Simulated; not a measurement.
# BGeH₄+ (singlet): correlated methods under varied settings

What do other methods and options give for BGeH₄+ (singlet) at this geometry, and how long do they take?

Computed with an electronic-structure code, Gaussian basis. Level: the settings change from run to run.

23 further runs of the same task are left out: 6 that didn't finish, 17 set aside as unsound or not needed. Runs told in other sessions of the task aren't counted.

**1. The geometry**

The geometry is a PBE0/def2-TZVP stationary point (not a proven minimum) of the parent state, kept for this charge and spin. No spin-orbit coupling is included. The filled d shell of Ge may be among the frozen orbitals whatever the setting's name suggests.

6 atoms, charge 1, spin multiplicity 1.

Atoms are counted from 1 here; the program's logs count them from 0.

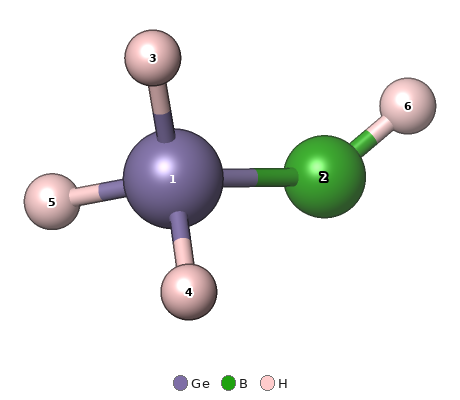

The structure; germanium purple, boron green, hydrogen pink; atoms are numbered from 1 in the order of the file.

**2. BCCD(T) on RHF/cc-pVDZ**

in.yaml

```yaml
crystal:
  periodic: [false, false, false]
  atoms:
    - {symbol: Ge, position_ang: [0.000000, 0.014664, 0.265904]}
    - {symbol: B, position_ang: [0.000000, -0.153562, -1.762462]}
    - {symbol: H, position_ang: [0.000000, 1.450275, 0.833026]}
    - {symbol: H, position_ang: [1.242710, -0.713048, 0.809866]}
    - {symbol: H, position_ang: [-1.242710, -0.713048, 0.809866]}
    - {symbol: H, position_ang: [0.000000, 0.566075, -2.711984]}
basis:
  gaussian: {orbitals: cc-pVDZ}
total_charge: 1
magnetization: {spin_polarized: false}
correlation: {method: bccd_t, electrons: outside_noble_gas}
scf: {lower_state_search: off}
```

Launch:

```sh
$ dft run in.yaml --threads 1 --pin off --events-out ev --progress --plain --max-ram 2393MiB
```

The program printed:

```text
Functional definition: HF
  name "HF"
  cite "Fock, Z. Phys. 61, 126 (1930) doi:10.1007/BF01340294"
  parent pbe
  exchange = exact_x
  correlation = 0
these checks for a lower state are left out or cut short: stability, starts, cluster_reference, orbital_swaps, neighbouring_geometries, increment
632 factors; integrals over basis functions are off by at most 8.2e-4 eV
mean field evaluation 1: about -57196.1762 eV, gradient 1.4e1 eV
mean field evaluation 2: about -57196.1975 eV, gradient 1.4e1 eV
mean field evaluation 4: about -57197.3125 eV, gradient 1.3e0 eV
mean field evaluation 8: about -57197.3270 eV, gradient 1.6e-3 eV
mean field -57197.32695144 eV, -2101.9629957247 hartree, gradient 6.4e-6 eV, S^2 0.000000; 0 other end points of the search recorded, 0 dependent functions left out
15 core orbitals not correlated: weight in the atoms' cores, before any rotation towards them, 0.999 or more for the frozen orbitals, at most 0.000 for the correlated occupied ones
reference -57197.32695144 eV, -2101.9629957247 hartree; 5, 5 occupied and 41, 41 virtual orbitals, 632 factors
second order -4.10964001 eV of doubles, -0.00000000 eV of singles
cycle   1  -4.92348257 eV  change   -8.1e-1 eV  update   7.6e-2
cycle   2  -5.23000898 eV  change   -3.1e-1 eV  update   2.9e-2
cycle   3  -5.26260817 eV  change   -3.3e-2 eV  update   1.5e-2
cycle   4  -5.25309345 eV  change    9.5e-3 eV  update   6.3e-3
cycle   5  -5.25067663 eV  change    2.4e-3 eV  update   2.6e-3
cycle   6  -5.24991797 eV  change    7.6e-4 eV  update   1.0e-3
cycle   7  -5.24960485 eV  change    3.1e-4 eV  update   3.6e-4
cycle   8  -5.24973218 eV  change   -1.3e-4 eV  update   1.5e-4
cycle   9  -5.24976182 eV  change   -3.0e-5 eV  update   7.7e-5
cycle  10  -5.24971235 eV  change    4.9e-5 eV  update   3.6e-5
cycle  11  -5.24971480 eV  change   -2.5e-6 eV  update   1.5e-5
cycle  12  -5.24971530 eV  change   -5.0e-7 eV  update   5.5e-6
perturbative correction -0.13846454 eV, -0.0050884782 hartree
Total energy: -57202.71513128 eV, -2102.1610076817 hartree
Checks for a lower state left out: stability, starts, cluster_reference, orbital_swaps, neighbouring_geometries, increment
```

Run time: 1.1 s. Hardware: 1 thread of Arm Neoverse V1, shared host.

From the report: correlation -5.3882 eV; largest double amplitude 0.05.

**3. CCSD(T) on RHF/cc-pVDZ**

Changes to in.yaml since step 2:

```diff
@@ -10,6 +10,7 @@
 basis:
-  gaussian: {orbitals: cc-pVDZ}
+  gaussian: {orbitals: cc-pVDZ, fitting: {mean_field: def2-universal-jkfit}}
 total_charge: 1
 magnetization: {spin_polarized: false}
-correlation: {method: bccd_t, electrons: outside_noble_gas}
-scf: {lower_state_search: off}
+correlation: {method: ccsd_t, electrons: outside_noble_gas}
+accuracy: high
+scf: {omitted_lower_state_checks: [cluster_reference]}
```

The command is unchanged.

The program printed:

```text
Functional definition: HF
  name "HF"
  cite "Fock, Z. Phys. 61, 126 (1930) doi:10.1007/BF01340294"
  parent pbe
  exchange = exact_x
  correlation = 0
these checks for a lower state are left out or cut short: cluster_reference
413 factors; integrals over basis functions are off by at most 3.6e-1 eV
mean field evaluation 1: about -57196.2006 eV, gradient 1.4e1 eV
mean field evaluation 2: about -57197.2206 eV, gradient 4.2e0 eV
mean field evaluation 4: about -57197.3250 eV, gradient 2.9e-1 eV
mean field -57197.32614835 eV, -2101.9629662116 hartree, gradient 3.0e-8 eV, S^2 0.000000; 0 other end points of the search recorded, 0 dependent functions left out
15 core orbitals not correlated: weight in the atoms' cores, before any rotation towards them, 0.999 or more for the frozen orbitals, at most 0.000 for the correlated occupied ones
reference -57197.32614835 eV, -2101.9629662116 hartree; 5, 5 occupied and 41, 41 virtual orbitals, 413 factors
second order -4.10041079 eV of doubles, -0.00000000 eV of singles
cycle   1  -4.90519253 eV  change   -8.0e-1 eV  update   7.6e-2
cycle   2  -5.22495334 eV  change   -3.2e-1 eV  update   3.0e-2
cycle   3  -5.26119842 eV  change   -3.6e-2 eV  update   1.4e-2
cycle   4  -5.25876426 eV  change    2.4e-3 eV  update   6.6e-3
cycle   5  -5.25714775 eV  change    1.6e-3 eV  update   2.6e-3
cycle   6  -5.25745619 eV  change   -3.1e-4 eV  update   1.1e-3
cycle   7  -5.25739185 eV  change    6.4e-5 eV  update   3.7e-4
cycle   8  -5.25745943 eV  change   -6.8e-5 eV  update   1.6e-4
cycle   9  -5.25749511 eV  change   -3.6e-5 eV  update   7.9e-5
cycle  10  -5.25745910 eV  change    3.6e-5 eV  update   3.5e-5
cycle  11  -5.25745960 eV  change   -5.0e-7 eV  update   1.5e-5
cycle  12  -5.25746021 eV  change   -6.0e-7 eV  update   5.9e-6
cycle  13  -5.25746478 eV  change   -4.6e-6 eV  update   2.3e-6
cycle  14  -5.25746570 eV  change   -9.1e-7 eV  update   9.7e-7
cycle  15  -5.25746523 eV  change    4.7e-7 eV  update   4.5e-7
cycle  16  -5.25746493 eV  change    3.0e-7 eV  update   2.0e-7
cycle  17  -5.25746487 eV  change    5.4e-8 eV  update   1.0e-7
cycle  18  -5.25746488 eV  change   -1.1e-8 eV  update   4.9e-8
cycle  19  -5.25746489 eV  change   -7.6e-9 eV  update   3.0e-8
cycle  20  -5.25746513 eV  change   -2.4e-7 eV  update   9.2e-8
cycle  21  -5.25746522 eV  change   -8.9e-8 eV  update   3.3e-8
cycle  22  -5.25746524 eV  change   -2.2e-8 eV  update   1.3e-8
cycle  23  -5.25746524 eV  change   -4.6e-9 eV  update   5.8e-9
cycle  24  -5.25746524 eV  change   8.5e-10 eV  update   1.9e-9
cycle  25  -5.25746524 eV  change   4.5e-10 eV  update  5.9e-10
perturbative correction -0.12815913 eV, -0.0047097613 hartree
Total energy: -57202.71177272 eV, -2102.1608842569 hartree
Checks for a lower state left out: cluster_reference
```

It took 0.75 s on 1 thread of Arm Neoverse V1, shared host.

From the report: correlation -5.3856 eV; T1 0.021; largest double amplitude 0.05.

**4. MP2 on RHF/def2-SVP**

Changes to in.yaml since step 3:

```diff
@@ -10,7 +10,5 @@
 basis:
-  gaussian: {orbitals: cc-pVDZ, fitting: {mean_field: def2-universal-jkfit}}
+  gaussian: {orbitals: def2-SVP}
 total_charge: 1
 magnetization: {spin_polarized: false}
-correlation: {method: ccsd_t, electrons: outside_noble_gas}
-accuracy: high
-scf: {omitted_lower_state_checks: [cluster_reference]}
+correlation: {method: mp2, electrons: all}
```

Same command.

The program printed:

```text
Functional definition: HF
  name "HF"
  cite "Fock, Z. Phys. 61, 126 (1930) doi:10.1007/BF01340294"
  parent pbe
  exchange = exact_x
  correlation = 0
666 factors; integrals over basis functions are off by at most 1.3e-3 eV
mean field evaluation 1: about -57189.2625 eV, gradient 1.4e1 eV
mean field evaluation 2: about -57189.2758 eV, gradient 1.4e1 eV
mean field evaluation 4: about -57190.3723 eV, gradient 2.3e0 eV
mean field evaluation 8: about -57190.3896 eV, gradient 5.1e-4 eV
mean field -57190.38960319 eV, -2101.7080528787 hartree, gradient 2.6e-6 eV, S^2 0.000000; 0 other end points of the search recorded, 0 dependent functions left out
reference -57190.38960319 eV, -2101.7080528787 hartree; 20, 20 occupied and 46, 46 virtual orbitals, 666 factors
second order -9.03720668 eV of doubles, -0.00000000 eV of singles
Total energy: -57199.42680987 eV, -2102.0401640986 hartree
```

It took 0.63 s on 1 thread of Arm Neoverse V1, shared host.

**5. CCSD/cc-pVDZ**

Changes to in.yaml since step 4:

```diff
@@ -10,5 +10,7 @@
 basis:
-  gaussian: {orbitals: def2-SVP}
+  gaussian: {orbitals: cc-pVDZ}
 total_charge: 1
 magnetization: {spin_polarized: false}
-correlation: {method: mp2, electrons: all}
+hamiltonian: {xc: {name: B3LYP}}
+correlation: {method: ccsd, electrons: all}
+output: {forces: true}
```

Launched as before.

The program printed:

```text
Functional definition: B3LYP
  name "B3LYP"
  cite "Stephens, Devlin, Chabalowski & Frisch, J. Phys. Chem. 98, 11623 (1994) doi:10.1021/j100096a001"
  cite "Becke, Phys. Rev. A 38, 3098 (1988) doi:10.1103/PhysRevA.38.3098"
  cite "Lee, Yang & Parr, Phys. Rev. B 37, 785 (1988) doi:10.1103/PhysRevB.37.785"
  cite "Vosko, Wilk & Nusair, Can. J. Phys. 58, 1200 (1980) doi:10.1139/p80-159"
  parameter a0 = 0.2
  parameter ax = 0.72
  parameter ac = 0.81
  exchange = (1 - a0 - ax)*slater_x + ax*b88_x + a0*exact_x
  correlation = (1 - ac)*vwn_rpa_c + ac*lyp_c
632 factors; integrals over basis functions are off by at most 8.2e-4 eV
mean field evaluation 1: about -57247.7769 eV, gradient 1.4e1 eV
mean field evaluation 2: about -57247.8242 eV, gradient 1.4e1 eV
mean field evaluation 4: about -57248.7812 eV, gradient 3.4e0 eV
mean field evaluation 8: about -57248.8374 eV, gradient 1.8e-2 eV
mean field evaluation 16: about -57248.8374 eV, gradient 1.7e-6 eV
mean field -57248.83737624 eV, -2103.8559689211 hartree, gradient 1.7e-6 eV, S^2 0.000000; 0 other end points of the search recorded, 0 dependent functions left out
reference -57196.73732926 eV, -2101.9413275094 hartree; 20, 20 occupied and 41, 41 virtual orbitals, 632 factors
second order -5.54474515 eV of doubles, -0.46579101 eV of singles
cycle   1  -6.32670398 eV  change   -3.3e-1 eV  update   8.9e-2
cycle   2  -6.59538968 eV  change   -2.7e-1 eV  update   3.6e-2
cycle   3  -6.70253881 eV  change   -1.1e-1 eV  update   1.3e-2
cycle   4  -6.70356612 eV  change   -1.0e-3 eV  update   3.6e-3
cycle   5  -6.70444632 eV  change   -8.8e-4 eV  update   1.5e-3
cycle   6  -6.70452632 eV  change   -8.0e-5 eV  update   5.5e-4
cycle   7  -6.70446742 eV  change    5.9e-5 eV  update   2.9e-4
cycle   8  -6.70463844 eV  change   -1.7e-4 eV  update   1.5e-4
cycle   9  -6.70466995 eV  change   -3.2e-5 eV  update   5.2e-5
cycle  10  -6.70464899 eV  change    2.1e-5 eV  update   1.8e-5
cycle  11  -6.70465233 eV  change   -3.3e-6 eV  update   8.5e-6
cycle  12  -6.70464620 eV  change    6.1e-6 eV  update   3.9e-6
the calculation of the forces begins
Total energy: -57203.44197547 eV, -2102.1877187128 hartree
Atom 0 at     0.000000     0.014664     0.265904 Å, force    -0.000000    -1.251227     2.381496 eV/Å
Atom 1 at     0.000000    -0.153562    -1.762462 Å, force    -0.000000     2.001864     0.055745 eV/Å
Atom 2 at     0.000000     1.450275     0.833026 Å, force     0.000000     0.145645    -0.849390 eV/Å
Atom 3 at     1.242710    -0.713048     0.809866 Å, force    -0.006108    -0.001031    -0.308094 eV/Å
Atom 4 at    -1.242710    -0.713048     0.809866 Å, force     0.006108    -0.001031    -0.308094 eV/Å
Atom 5 at     0.000000     0.566075    -2.711984 Å, force     0.000000    -0.894220    -0.971664 eV/Å
Dipole moment:     0.000000    -0.061978    -1.124388 e Å
```

Run time: 14 s. Hardware: 1 thread of Arm Neoverse V1, shared host.

From the report: correlation -6.7046 eV; T1 0.012; largest double amplitude 0.06. The orbitals are Kohn-Sham ones, so correlation energy and T1 don't compare with those on Hartree-Fock orbitals.

**6. CCSD(T) on RHF/def2-SVP**

Changes to in.yaml since step 5:

```diff
@@ -10,7 +10,6 @@
 basis:
-  gaussian: {orbitals: cc-pVDZ}
+  gaussian: {orbitals: def2-SVP}
 total_charge: 1
 magnetization: {spin_polarized: false}
-hamiltonian: {xc: {name: B3LYP}}
-correlation: {method: ccsd, electrons: all}
+correlation: {method: ccsd_t, electrons: valence}
 output: {forces: true}
```

Launched as before.

The program printed:

```text
Functional definition: HF
  name "HF"
  cite "Fock, Z. Phys. 61, 126 (1930) doi:10.1007/BF01340294"
  parent pbe
  exchange = exact_x
  correlation = 0
666 factors; integrals over basis functions are off by at most 1.3e-3 eV
mean field evaluation 1: about -57189.2625 eV, gradient 1.4e1 eV
mean field evaluation 2: about -57189.2758 eV, gradient 1.4e1 eV
mean field evaluation 4: about -57190.3723 eV, gradient 2.3e0 eV
mean field evaluation 8: about -57190.3896 eV, gradient 5.1e-4 eV
mean field evaluation 16: about -57190.3871 eV, gradient 5.4e-1 eV
mean field -57190.38960319 eV, -2101.7080528787 hartree, gradient 2.6e-6 eV, S^2 0.000000; 0 other end points of the search recorded, 0 dependent functions left out
10 core orbitals not correlated: weight in the atoms' cores, before any rotation towards them, 1.000 or more for the frozen orbitals, at most 0.000 for the correlated occupied ones
reference -57190.38960319 eV, -2101.7080528787 hartree; 10, 10 occupied and 46, 46 virtual orbitals, 666 factors
second order -7.87270552 eV of doubles, -0.00000000 eV of singles
cycle   1  -8.20273440 eV  change   -3.3e-1 eV  update   8.7e-2
cycle   2  -8.61412840 eV  change   -4.1e-1 eV  update   3.2e-2
cycle   3  -8.67315576 eV  change   -5.9e-2 eV  update   1.8e-2
cycle   4  -8.66326211 eV  change    9.9e-3 eV  update   6.8e-3
cycle   5  -8.66500856 eV  change   -1.7e-3 eV  update   3.5e-3
cycle   6  -8.66493015 eV  change    7.8e-5 eV  update   1.3e-3
cycle   7  -8.66434437 eV  change    5.9e-4 eV  update   4.6e-4
cycle   8  -8.66453692 eV  change   -1.9e-4 eV  update   2.0e-4
cycle   9  -8.66457331 eV  change   -3.6e-5 eV  update   9.6e-5
cycle  10  -8.66450712 eV  change    6.6e-5 eV  update   4.5e-5
cycle  11  -8.66452792 eV  change   -2.1e-5 eV  update   2.2e-5
cycle  12  -8.66452958 eV  change   -1.7e-6 eV  update   7.6e-6
cycle  13  -8.66453381 eV  change   -4.2e-6 eV  update   2.9e-6
perturbative correction -0.23872209 eV, -0.0087728749 hartree
the calculation of the forces begins
Total energy: -57199.29285908 eV, -2102.0352414980 hartree
Atom 0 at     0.000000     0.014664     0.265904 Å, force    -0.000000    -1.239800     2.096534 eV/Å
Atom 1 at     0.000000    -0.153562    -1.762462 Å, force     0.000000     1.985033     0.238035 eV/Å
Atom 2 at     0.000000     1.450275     0.833026 Å, force    -0.000000     0.085961    -0.824221 eV/Å
Atom 3 at     1.242710    -0.713048     0.809866 Å, force    -0.063523     0.026233    -0.288668 eV/Å
Atom 4 at    -1.242710    -0.713048     0.809866 Å, force     0.063523     0.026233    -0.288668 eV/Å
Atom 5 at     0.000000     0.566075    -2.711984 Å, force     0.000000    -0.883660    -0.933014 eV/Å
Dipole moment:    -0.000000    -0.064578    -1.102370 e Å
```

It took 7 s on 1 thread of Arm Neoverse V1, shared host.

From the report: correlation -8.9033 eV; T1 0.017; largest double amplitude 0.05.

[end of part 1 of 2]
